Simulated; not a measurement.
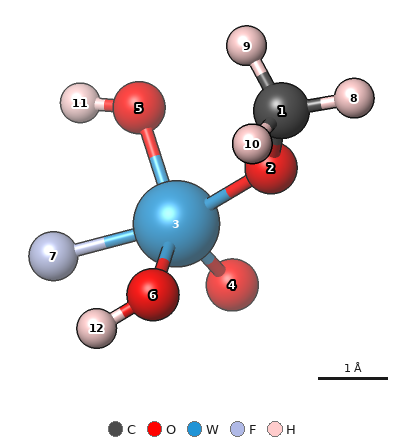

The structure (ball-and-stick view, seen at a tilt; atoms are numbered from 1 in the order of the input). Sticks mark near contacts. Bond lengths as drawn: C–H 1.09 Å, C–O 1.40 Å, F–W 1.91 Å, H–O 0.96 Å and O–W 1.69 to 1.91 Å.

**CH5FO4W: single-point calculation**

The run: single-point calculation of CH5FO4W, multiplicity 7, SMILES C[O][W](=[O])([OH])([OH])[F]. Method and program: UHF, mp2/def2-mTZVP.

Some settings of this run were made unusual or wrong on purpose. The geometry comes from this level: PBE0-D4/def2-TZVP. Figures and captions count atoms from 1; the log counts them from 0 in places.

The input:
```yaml
crystal:
  periodic: [false, false, false]
  atoms:
    - {symbol: C, position_ang: [0.246760, -1.044996, 1.729792]}
    - {symbol: O, position_ang: [-0.639531, -0.533111, 0.772627]}
    - {symbol: W, position_ang: [-0.538490, 0.447633, -0.786950]}
    - {symbol: O, position_ang: [-2.166700, 0.658896, -1.189682]}
    - {symbol: O, position_ang: [0.208895, -1.064790, -1.668107]}
    - {symbol: O, position_ang: [0.132862, 1.909940, 0.234086]}
    - {symbol: F, position_ang: [0.285885, 1.393058, -2.220712]}
    - {symbol: H, position_ang: [-0.326943, -1.537106, 2.516315]}
    - {symbol: H, position_ang: [0.919576, -1.769127, 1.260945]}
    - {symbol: H, position_ang: [0.833348, -0.227903, 2.160633]}
    - {symbol: H, position_ang: [0.603626, -0.939821, -2.535170]}
    - {symbol: H, position_ang: [0.517811, 2.652028, -0.239677]}
basis:
  gaussian: {orbitals: def2-mTZVP, nuclear_model: gaussian}
magnetization: {spin_polarized: true, initial_magnetization: 6}
hamiltonian: {xc: {name: HF}, pseudopotentials: {relativity: scalar}}
correlation: {method: mp2}
output: {forces: true}
```

Machine: 4 threads of AMD EPYC, 31 GiB of memory available, shared host.

Launch command:
```bash
dft run in.yaml --threads 4 --pin off --events-out ev --progress --plain --max-ram 11315MiB
```

Output:
```
Functional definition: HF
  name "HF"
  cite "Fock, Z. Phys. 61, 126 (1930) doi:10.1007/BF01340294"
  parent pbe
  exchange = exact_x
  correlation = 0
1757 factors; integrals over basis functions are off by at most 1.0e-3 eV
mean field evaluation 1: about -13756.6780 eV, gradient 4.3e1 eV
mean field evaluation 2: about -13756.6961 eV, gradient 4.3e1 eV
mean field evaluation 4: about -13766.5569 eV, gradient 1.3e1 eV
mean field evaluation 8: about -13768.9046 eV, gradient 1.4e0 eV
mean field evaluation 16: about -13770.5125 eV, gradient 1.6e0 eV
mean field evaluation 32: about -13771.5148 eV, gradient 5.5e0 eV
mean field evaluation 64: about -13772.7387 eV, gradient 7.9e-1 eV
mean field evaluation 96: about -13772.7577 eV, gradient 4.1e-2 eV
mean field evaluation 128: about -13768.9209 eV, gradient 8.1e0 eV
mean field evaluation 160: about -13772.7747 eV, gradient 1.7e-1 eV
mean field evaluation 192: about -13771.3567 eV, gradient 2.7e0 eV
mean field evaluation 224: about -13768.3044 eV, gradient 3.4e0 eV
mean field evaluation 256: about -13768.9853 eV, gradient 1.1e-3 eV
mean field evaluation 288: about -13768.9853 eV, gradient 3.0e-6 eV
mean field -13772.77484071 eV, -506.1401398739 hartree, gradient 6.7e-6 eV, S^2 12.035263; 22 other end points of the search recorded, 0 dependent functions left out
6 core orbitals not correlated: weight in the atoms' cores, before any rotation towards them, 1.000 or more for the frozen orbitals, at most 0.000 for the correlated occupied ones
reference -13772.77484071 eV, -506.1401398739 hartree; 30, 24 occupied and 149, 155 virtual orbitals, 1757 factors
second order -34.21437282 eV of doubles, -0.00000000 eV of singles
the calculation of the forces begins
Total energy: -13806.98921353 eV, -507.3974948839 hartree
Relativity: scalar
Atom 0 at     0.246760    -1.044996     1.729792 Å, force    -0.591458    -0.487840     0.434839 eV/Å
Atom 1 at    -0.639531    -0.533111     0.772627 Å, force    -1.205785    -5.380427     9.443942 eV/Å
Atom 2 at    -0.538490     0.447633    -0.786950 Å, force    15.942201     8.666905     1.948007 eV/Å
Atom 3 at    -2.166700     0.658896    -1.189682 Å, force   -17.229027     1.037687    -5.219603 eV/Å
Atom 4 at     0.208895    -1.064790    -1.668107 Å, force     1.582934    -7.210918    -3.050349 eV/Å
Atom 5 at     0.132862     1.909940     0.234086 Å, force     0.140165     0.536201     2.191941 eV/Å
Atom 6 at     0.285885     1.393058    -2.220712 Å, force     0.475015     1.493893    -3.285603 eV/Å
Atom 7 at    -0.326943    -1.537106     2.516315 Å, force     0.014149     0.092062    -0.024241 eV/Å
Atom 8 at     0.919576    -1.769127     1.260945 Å, force     0.126254     0.272464    -0.276922 eV/Å
Atom 9 at     0.833348    -0.227903     2.160633 Å, force     0.052407     0.244698    -0.390679 eV/Å
Atom 10 at     0.603626    -0.939821    -2.535170 Å, force     0.456150     0.343045    -1.448059 eV/Å
Atom 11 at     0.517811     2.652028    -0.239677 Å, force     0.236995     0.392230    -0.323272 eV/Å
Dipole moment:     0.396197    -1.237508     0.517871 e Å
```

What the run reported:

| quantity | value |
| --- | --- |
| outcome | converged |
| total energy | −13806.9892 eV |
| mean-field energy | −13772.7748 eV |
| ⟨S²⟩ | 12.035 |
| SCF solution under orbital rotations | stable |
| largest force (length of the vector) | 18.250 eV/Å |
| dipole moment | 6.72 D |
| wall time | 30 s (CPU time 1.9 min) |
| peak memory | 1 GiB |

Diagnosis:

The input was spoiled on purpose: spin. The run converged all the same; its numbers are those of the faulty input and shouldn't be used.
